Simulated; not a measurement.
MnPt: single-point calculation

MnPt (4 atoms in the cell), computed with DFT r2SCAN, scalar-relativistic, plane waves, PAW, spin-polarised.

The structure derives from an entry of the Crystallography Open Database. It belongs to a series of runs on one base structure; here: the relaxed cell repeated 2 times. Figures and captions count atoms from 1; the log counts them from 0 in places.

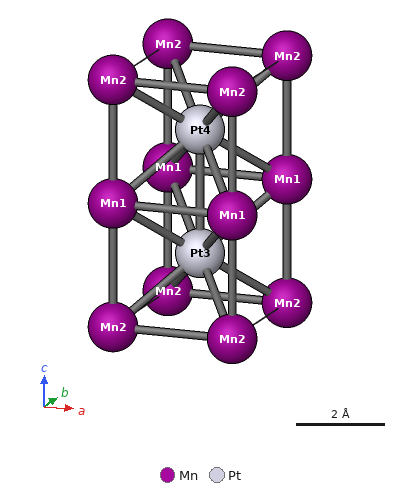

**Figure 1.** The structure as given in the input (ball-and-stick view of the cell of the calculation, seen slightly off an axis; atoms are numbered from 1 in the order of the input).

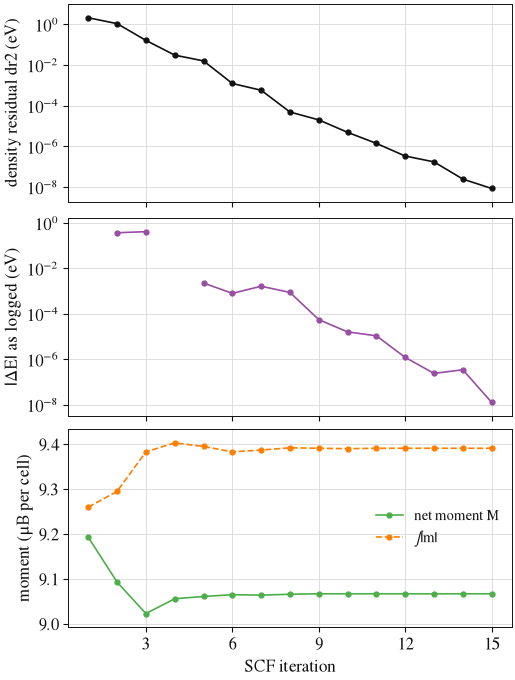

**Figure 2.** Convergence of the self-consistent field: density residual dr2, size of the energy change and magnetic moment against the SCF iteration. The residual falls at every step. The net moment goes from 9.2 to 9.1 μB per cell.

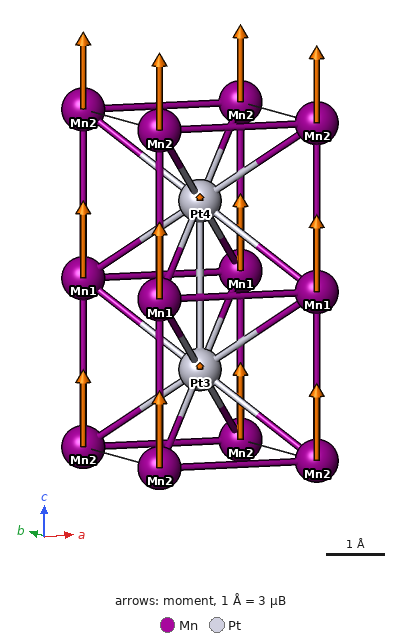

**Figure 3.** Magnetic moments of the sites as orange arrows (ball-and-stick view of the cell of the calculation, seen slightly off an axis; atoms are numbered from 1 in the order of the input); small moments hardly show. The run is collinear, so the axis drawn is arbitrary. Site moments: Mn1, Mn2 (4.09 μB); Pt3, Pt4 (0.40 μB). They are counted near the atoms and needn't add up to the moment of the cell.

These pictures come from the run below.

### The input
```yaml
crystal:
  lattice:
    - [-2.9352593709, 0.0, 0.0]
    - [0.0, 0.0, -3.4752078578]
    - [0.0, -5.8705187417, 0.0]
  atoms:
    - { symbol: Mn, position: [1.0, 0.0, 0.5], spin: 4.48 }
    - { symbol: Mn, position: [1.0, 0.0, 1.0], spin: 4.48 }
    - { symbol: Pt, position: [0.5, 0.5, 0.25], spin: 0.43 }
    - { symbol: Pt, position: [0.5, 0.5, 0.75], spin: 0.43 }
basis:
  ecutwfc: 500
kpoints:
  mp_grid: { grid: [12, 10, 6] }
hamiltonian:
  xc: r2scan
scf:
  occupations: { method: gaussian, width: 0.15 }
output:
  forces: true
  stress: true
  eigenvalues: true
  populations: true
magnetization:
  spin_polarized: true
```

Command:
```bash
dft run input.yaml --threads 2 --pin off --max-ram 5120MiB --backend cpu --events-out ev --progress --plain --runs-dir out
```

### Log
```
Engine: dft, x86_64-unknown-linux-gnu
Pseudopotentials: kind: paw
Pseudopotential: Mn, paw, valence charge 15, recommended cutoff 500 eV (meta_gga), Mn.paw
Pseudopotential: Pt, paw, valence charge 18, recommended cutoff 500 eV (meta_gga), Pt.paw
Functional definition: r2SCAN
  parameter k0 = 0.174
  parameter k1 = 0.065
  parameter a1 = 4.9479
  exchange = r2scan_x(k0 = k0, k1 = k1, a1 = a1)
  correlation = r2scan_c
Crystal: 4 atoms, lattice volume = 59.883 Å³
Basis set: ecut = 500 eV, 1535 PW (Γ), exchange–correlation on 96×108×180 points (64 copies of the dense FFT grid, shifted against one another)
Bands: 46, of which v1, the nominal top of the filled ones, is band 33 counted from 1 (32 counted from 0)
Symmetry: 16 space group operations
Space group: P4/mmm (ITA 123), of the structure as read, at distance tolerance 3.9e-5 Å
Magnetic group: BNS 123.339 (UNI 999), of the structure as read, at distance tolerance 3.9e-5 Å
k-points: 168 of 720
Non-local potential: Mn, projectors of the file, l = 0: 3, l = 1: 2, l = 2: 3, l = 3: 1
Non-local potential: Pt, projectors of the file, l = 0: 3, l = 1: 2, l = 2: 2, l = 3: 1
PAW form: soft (Blöchl's): semilocal exchange-correlation on the pseudo side does not see the compensation charge
PAW frozen core: Mn, regenerated for the run's functional (the file was generated under x = pbe(κ = 0.804, μ = 0.2195149727645171), c = pbe(β = 0.06672455060314922))
PAW frozen core: Pt, regenerated for the run's functional (the file was generated under x = pbe(κ = 0.804, μ = 0.2195149727645171), c = pbe(β = 0.06672455060314922))
PAW one-centre angular grid: Mn, 590 points (default); XC on 160 Gauss nodes
PAW one-centre angular grid: Pt, 590 points (default); XC on 160 Gauss nodes
Initial density: superposition of atomic densities (chi_scale 0.1, normalization cell)
Starting moments: Σ|m| = 9.82 μB on 4 of 4 sites
Initial wavefunctions: pseudopotential atomic-orbital guess
Functional: x = r2scan, c = r2scan; τ floored in thin density (d = 2e-4 eV/Å³)
SCF iter   1: F=—  HF=-32883.400975 eV  |F-HF|=—  |Δ(HF+E_count)|=         —  Δρ=3.29e-2 (↑2.73e-2 ↓3.29e-2)  dr2=2.08e0  dr2_τ=2.43e-2  dr2_m=6.65e-2  M=9.193 μB ∫|m|=9.260 μB  β_m=1.00  ethr=3.10e-3  ⟨swp⟩=5.4  Hψ=50326  notcnv=0  defer=124
Mixer restart at iter 1: flushing history
preconditioner: auto → Kerker (q_TF=auto, 2.773 Å⁻¹)  [metal: Δε(μ)=0.021 eV  Ē_g=9.865 eV  σ=0.150 eV  W_gap=0.08  n_scr=16 (ndim 8)  ℏωp=28.0 eV  f_vac=0.000  D(μ)=1.34/eV (n_scr^D=4)]
spin=Collinear: Kerker preconditioning applied to the charge; magnetization (m = ρ↑ − ρ↓) channel mixes plain (no charge-response kernel on spin).
SCF iter   2: F=—  HF=-32883.764847 eV  |F-HF|=—  |Δ(HF+E_count)|=   3.64e-1  Δρ=2.31e-2 (↑1.83e-2 ↓2.31e-2)  dr2=1.07e0  dr2_τ=9.31e-3  dr2_m=6.87e-3  M=9.093 μB ∫|m|=9.295 μB  β_m=1.00  ethr=3.10e-3  ⟨swp⟩=2.0  Hψ=21035  notcnv=0  defer=1438  κ⁻¹=1.0e0(r=1)
SCF iter   3: F=—  HF=-32884.171495 eV  |F-HF|=—  |Δ(HF+E_count)|=   4.07e-1  Δρ=9.24e-3 (↑8.63e-3 ↓9.24e-3)  dr2=1.61e-1  dr2_τ=2.21e-3  dr2_m=5.71e-3  M=9.023 μB ∫|m|=9.383 μB  β_m=1.00  ethr=1.62e-3  ⟨swp⟩=2.0  Hψ=23891  notcnv=0  defer=1438  κ⁻¹=8.0e-2(r=2)
SCF iter   4: F=—  HF=-32884.240659 eV  |F-HF|=—  |Δ(HF+E_count)|=         —  Δρ=4.64e-3 (↑4.64e-3 ↓4.44e-3)  dr2=3.03e-2  dr2_τ=8.36e-4  dr2_m=2.70e-4  M=9.056 μB ∫|m|=9.403 μB  β_m=1.00  ethr=2.45e-4  ⟨swp⟩=2.1  Hψ=25711  notcnv=0  defer=1435
Mixer restart at iter 4: flushing history
SCF iter   5: F=—  HF=-32884.238428 eV  |F-HF|=—  |Δ(HF+E_count)|=   2.23e-3  Δρ=3.35e-3 (↑3.35e-3 ↓3.34e-3)  dr2=1.57e-2  dr2_τ=3.81e-4  dr2_m=6.15e-5  M=9.061 μB ∫|m|=9.395 μB  β_m=1.00  ethr=4.58e-5  ⟨swp⟩=1.0  Hψ=15909  notcnv=0  defer=1433  κ⁻¹=1.0e0(r=1)
SCF iter   6: F=—  HF=-32884.239213 eV  |F-HF|=—  |Δ(HF+E_count)|=   7.85e-4  Δρ=1.18e-3 (↑9.22e-4 ↓1.18e-3)  dr2=1.22e-3  dr2_τ=4.18e-5  dr2_m=3.50e-5  M=9.065 μB ∫|m|=9.383 μB  β_m=1.00  ethr=2.37e-5  ⟨swp⟩=2.2  Hψ=26187  notcnv=0  defer=1433  κ⁻¹=9.7e-3(r=2)
SCF iter   7: F=—  HF=-32884.240821 eV  |F-HF|=—  |Δ(HF+E_count)|=   1.61e-3  Δρ=6.48e-4 (↑6.13e-4 ↓6.48e-4)  dr2=5.67e-4  dr2_τ=1.30e-5  dr2_m=1.51e-6  M=9.064 μB ∫|m|=9.387 μB  β_m=1.00  ethr=1.85e-6  ⟨swp⟩=2.3  Hψ=24017  notcnv=0  defer=1433  κ⁻¹=4.4e-3(r=3)
SCF iter   8: F=—  HF=-32884.241683 eV  |F-HF|=—  |Δ(HF+E_count)|=   8.63e-4  Δρ=2.07e-4 (↑2.07e-4 ↓1.73e-4)  dr2=4.82e-5  dr2_τ=9.80e-7  dr2_m=3.27e-6  M=9.066 μB ∫|m|=9.392 μB  β_m=1.00  ethr=8.60e-7  ⟨swp⟩=2.0  Hψ=24637  notcnv=0  defer=1433  κ⁻¹=8.9e-4(r=4)
SCF iter   9: F=—  HF=-32884.241738 eV  |F-HF|=—  |Δ(HF+E_count)|=   5.47e-5  Δρ=1.15e-4 (↑1.15e-4 ↓1.10e-4)  dr2=1.98e-5  dr2_τ=3.48e-7  dr2_m=5.41e-7  M=9.067 μB ∫|m|=9.391 μB  β_m=1.00  ethr=7.30e-8  ⟨swp⟩=2.0  Hψ=21505  notcnv=0  defer=1433  κ⁻¹=1.7e-4(r=5)
SCF iter  10: F=—  HF=-32884.241754 eV  |F-HF|=—  |Δ(HF+E_count)|=   1.58e-5  Δρ=7.44e-5 (↑5.63e-5 ↓7.44e-5)  dr2=4.83e-6  dr2_τ=8.86e-8  dr2_m=3.05e-7  M=9.067 μB ∫|m|=9.390 μB  β_m=1.00  ethr=3.00e-8  ⟨swp⟩=2.0  Hψ=24579  notcnv=0  defer=1433  κ⁻¹=3.7e-5(r=6)
SCF iter  11: F=—  HF=-32884.241764 eV  |F-HF|=—  |Δ(HF+E_count)|=   1.06e-5  Δρ=3.49e-5 (↑3.31e-5 ↓3.49e-5)  dr2=1.38e-6  dr2_τ=2.79e-8  dr2_m=1.79e-7  M=9.067 μB ∫|m|=9.391 μB  β_m=1.00  ethr=7.32e-9  ⟨swp⟩=2.0  Hψ=26182  notcnv=0  defer=1433  κ⁻¹=1.4e-5(r=7)
SCF iter  12: F=—  HF=-32884.241766 eV  |F-HF|=—  |Δ(HF+E_count)|=   1.19e-6  Δρ=1.79e-5 (↑1.79e-5 ↓1.64e-5)  dr2=3.30e-7  dr2_τ=9.56e-9  dr2_m=1.05e-8  M=9.067 μB ∫|m|=9.391 μB  β_m=1.00  ethr=2.10e-9  ⟨swp⟩=2.0  Hψ=23880  notcnv=0  defer=1433  κ⁻¹=3.7e-6(r=8)
SCF iter  13: F=—  HF=-32884.241766 eV  |F-HF|=—  |Δ(HF+E_count)|=   2.35e-7  Δρ=1.33e-5 (↑1.33e-5 ↓1.15e-5)  dr2=1.70e-7  dr2_τ=2.98e-9  dr2_m=6.02e-9  M=9.067 μB ∫|m|=9.391 μB  β_m=1.00  ethr=5.00e-10  ⟨swp⟩=2.0  Hψ=26298  notcnv=0  defer=1433  κ⁻¹=1.5e-6(r=8)
SCF iter  14: F=—  HF=-32884.241766 eV  |F-HF|=—  |Δ(HF+E_count)|=   3.40e-7  Δρ=4.36e-6 (↑4.28e-6 ↓4.36e-6)  dr2=2.43e-8  dr2_τ=9.60e-10  dr2_m=6.10e-10  M=9.067 μB ∫|m|=9.391 μB  β_m=1.00  ethr=2.58e-10  ⟨swp⟩=2.0  Hψ=26548  notcnv=0  defer=1433  κ⁻¹=9.7e-6(r=8)
SCF iter  15: F=-32884.241766 eV  HF=-32884.241766 eV  |F-HF|=1.25e-8  |Δ(HF+E_count)|=   1.25e-8  Δρ=2.47e-6 (↑2.47e-6 ↓2.04e-6)  dr2=8.39e-9  dr2_τ=2.38e-10  dr2_m=1.79e-10  M=9.067 μB ∫|m|=9.391 μB  ethr=3.68e-11  ⟨swp⟩=8.0  Hψ=64604  notcnv=0
SCF 1 converged in 15 iterations: F = -32884.241766 eV  dr2 = 8.39e-9
  greatest PAW one-centre occupation: 1.004 electrons in one spin orbital (limit 2), on the Mn atom at site 1 (counted from 0), in its partial waves of l = 1
WARN: an SCF from ferrimagnetic starting moments (-4.48, 4.48, 0.43, 0.43 Bohr magnetons, atom by atom) was not made, by what the run has read of turns of its moments that order reads lower: the deck asks for what bars it, or types moments that do (magnetization.spin_polarized, in the input reference, names some of the keys), or the run goes by scf.lower_state_search: light, the default, which as a rule tries one only behind a close that has lost an order of both signs, or on which an open d or half-filled 4f shell of a PAW file has lost a moment that was set nearer to Hund's than to what is left; or, under a Hubbard U, one that names an f shell that the input leaves bare beside given moments, or a larger moment for a shell of low spin that is given one. standard, with a start from the atoms, tries one behind each close (in a relaxation, ahead of its steps or at their end). To set out from that order, type those moments (crystal.atoms[].spin; where shells were raised to Hund's moment, beside crystal.symmetry.detect: false) under scf.lower_state_search: light. The bands of the close that named these starting moments, or of the one ahead of a search that led to it (under cold or Methfessel-Paxton smearing those of the Gaussian ahead of it) read a cost of -146.78 meV for the turn to them, carried on from a small turn (-146.78 by the pairs of d shells alone)
this state was not tested for a lower state beside it, because the mixer in use, unlike msr1, does not test its closes by its own steps (another_mixer; see scf.mixing.algorithm and scf.lower_state_search)
SCF converged after 15 iterations
Magnetization: 9.0666 μB (37.5333 up, 28.4667 down)
Absolute magnetization: 9.3936 μB (∫|ρ↑−ρ↓|, with the PAW one-centre terms)
Spin contamination: 0.2436 ħ² per cell (⟨S²⟩ above its minimum at these occupations)
Per-site moments (μB) at R_I (Å): [(4.088555377052126, 1.1165835705234193), (4.088555377052126, 1.1165835705234193), (0.4028312300220118, 1.1165835705234193), (0.40283123002201204, 1.1165835705234193)]
Free energy (F): -32884.241766 eV
Harris-Foulkes:  -32884.241766 eV  (|F-HF|=1.25e-8)
Internal energy: -32884.226405 eV  (E = F + TS)
E sigma→0 (E₀):  -32884.234086 eV
Entropy (-TS):   -0.015361 eV (-3.840 meV/atom)
Fermi energy:    19.007077 eV
--- Per-component energies (eV) ---
  E_band       = -844.546476
  E_kinetic    = 1877.097579
  E_local      = -6799.766246  (includes V_loc(G=0)·N_el)
  E_nonlocal   = 904.881282
  E_hartree    = 2672.073411
  E_xc         = -718.052882
  E_vxc        = -996.662494  (∫ρ·V_xc dr)
  E_paw        = -21590.555648  (= ΣΔE_a)
  E_vpaw       = -1240.172149  (= ΣTr[D̂ρ^β])
  E_aug_tail   = 0.000306  (compensation charges beyond the density's cutoff)
  E_vtau       = 65.929691  (kinetic-family band-sum trace: ∫τ·v_τ [+ j·A + Jᵃ·Aᵃ] dr)
  E_ewald      = -9228.875133
  E_core_change = -1.029075  (= ΣΔE_core)
  E_smearing   = -0.015361  (= −TS)
  E_closure    = 0.000000  (closes the sum)
  Σ components = -32884.241766   (vs F -32884.241766, Δ=0.00e0)
--- Forces (eV/Å), atoms counted from 1 ---
  atom   1  Mn    -0.00000000     0.00000000     0.00000000
  atom   2  Mn     0.00000000    -0.00000000     0.00000000
  atom   3  Pt     0.00000000     0.00000000     0.00000000
  atom   4  Pt     0.00000000     0.00000000     0.00000000
  max |Σ_I F_I| component: 2.52e-29 eV/Å
--- Stress (GPa, compression-positive) ---
        0.657945       0.000000       0.000000
        0.000000       0.658001       0.000000
        0.000000       0.000000      -0.087959
  P = ⅓ Tr σ = 0.4093 GPa (4.093 kbar)
--- Band table (eV; the first three rows and the last of 336) ---
  k-point 0 ↑: bands = ["-81.7025", "-81.6970", "-65.9702", "-65.9647", "-35.4640", "-35.3298", "-35.3257", "-35.3257", "-35.3089", "-35.3038", "-33.4898", "-33.4243", "-33.4163", "-33.4154", "-33.4154", "-33.4146", "9.3448", "12.5864", "12.6028", "12.6881", "14.1033", "14.3551", "14.7466", "15.0797", "15.0797", "15.1228", "15.4827", "15.8895", "15.9668", "15.9888", "16.0806", "16.4261", "16.8207", "17.0745", "18.0411", "18.2342", "18.2667", "18.2667", "19.5026", "23.2585", "28.4784", "28.4784", "30.7685", "30.8576", "30.8686", "32.7125"]
  k-point 1 ↑: bands = ["-81.7021", "-81.6974", "-65.9698", "-65.9651", "-35.4548", "-35.3351", "-35.3280", "-35.3246", "-35.3101", "-35.3055", "-33.4849", "-33.4236", "-33.4205", "-33.4162", "-33.4155", "-33.4152", "9.5024", "12.2583", "12.6688", "12.7793", "13.9310", "14.2166", "14.7538", "15.0499", "15.1297", "15.3675", "15.6250", "15.7993", "15.9425", "16.1102", "16.1719", "16.1999", "17.0429", "17.0817", "17.8574", "17.8927", "17.9649", "18.2102", "20.2521", "23.7222", "27.5205", "28.7956", "29.7062", "30.8107", "30.9362", "32.9425"]
  k-point 2 ↑: bands = ["-81.7011", "-81.6984", "-65.9688", "-65.9661", "-35.4296", "-35.3605", "-35.3233", "-35.3215", "-35.3131", "-35.3103", "-33.4714", "-33.4342", "-33.4218", "-33.4170", "-33.4161", "-33.4156", "9.9577", "11.4900", "12.8746", "13.0668", "13.5513", "13.9197", "14.7943", "14.9720", "15.2768", "15.7602", "15.7710", "15.8202", "15.8807", "16.0171", "16.1517", "16.5708", "16.9949", "17.3031", "17.3877", "17.4518", "17.5120", "18.0451", "21.7545", "24.8664", "25.6242", "28.0239", "29.6785", "30.7722", "30.9247", "32.5586"]
  k-point 167 ↓: bands = ["-81.3612", "-81.3612", "-60.2014", "-60.2014", "-35.0251", "-35.0251", "-34.9406", "-34.9406", "-34.9378", "-34.9378", "-27.7558", "-27.7558", "-27.7135", "-27.7135", "-27.6924", "-27.6924", "13.5790", "13.5790", "14.4097", "14.4097", "14.9435", "14.9435", "15.0683", "15.0683", "17.4719", "17.4719", "18.2182", "18.2182", "18.6004", "18.6004", "19.7842", "19.7842", "21.6319", "21.6319", "22.5140", "22.5140", "24.3177", "24.3177", "24.3398", "24.3398", "25.1110", "25.1110", "27.6957", "27.6957", "32.8862", "32.8862"]
--- Löwdin populations: 4 sites ---
  site symbol       q [e]    m [muB]
     0     Mn     14.4058     4.2597
     1     Mn     14.4058     4.2597
     2     Pt     18.2145     0.3625
     3     Pt     18.2145     0.3625
  spilling = 0.011505 (of n_electrons = 66.000000)
```

### File populations.tsv
```
# site	symbol	l	j	q_up	q_dn
# orbitals = lowdin
# n_electrons = 66.000000
# spilling = 0.011505
0	Mn	0_3S	-	0.999526	0.999651
0	Mn	0_4S	-	0.456270	0.434262
0	Mn	1_3P	-	2.999349	2.999039
0	Mn	2_3D	-	4.877606	0.640125
1	Mn	0_3S	-	0.999526	0.999651
1	Mn	0_4S	-	0.456270	0.434262
1	Mn	1_3P	-	2.999349	2.999039
1	Mn	2_3D	-	4.877606	0.640125
2	Pt	0_5S	-	0.992226	0.991295
2	Pt	0_6S	-	0.518060	0.584575
2	Pt	1_5P	-	2.998350	2.996361
2	Pt	2_5D	-	4.779840	4.353794
3	Pt	0_5S	-	0.992226	0.991295
3	Pt	0_6S	-	0.518060	0.584575
3	Pt	1_5P	-	2.998350	2.996361
3	Pt	2_5D	-	4.779840	4.353794
```

### Summary

```json
{"quantity": "outcome", "value": "converged"}
{"quantity": "space group (tolerance 0.01 Å)", "value": "P4/mmm (123)"}
{"quantity": "electrons treated", "value": "66"}
{"quantity": "free energy", "value": "−32884.2418 eV"}
{"quantity": "Fermi energy", "value": "19.007 eV"}
{"quantity": "gap on the k-point mesh", "value": "none (metallic)"}
{"quantity": "net moment of the cell", "value": "9.07 μB"}
{"quantity": "integrated absolute moment", "value": "9.39 μB"}
{"quantity": "pressure", "value": "0.41 GPa"}
{"quantity": "largest force (length of the vector)", "value": "under 0.001 eV/Å"}
{"quantity": "hardware", "value": "2 threads of Intel Xeon @ 2.50GHz (Skylake/Cascade Lake), 189 GiB of memory available, shared host"}
{"quantity": "wall time", "value": "2.9 min (CPU time 5.4 min)"}
{"quantity": "peak memory", "value": "1.1 GiB"}
```

### Remarks

The electronic state found may not be the lowest one. Warnings of the run: another magnetic order may lie lower; the state was not tested for a lower one. Spin–orbit coupling is left out, which matters for Pt.
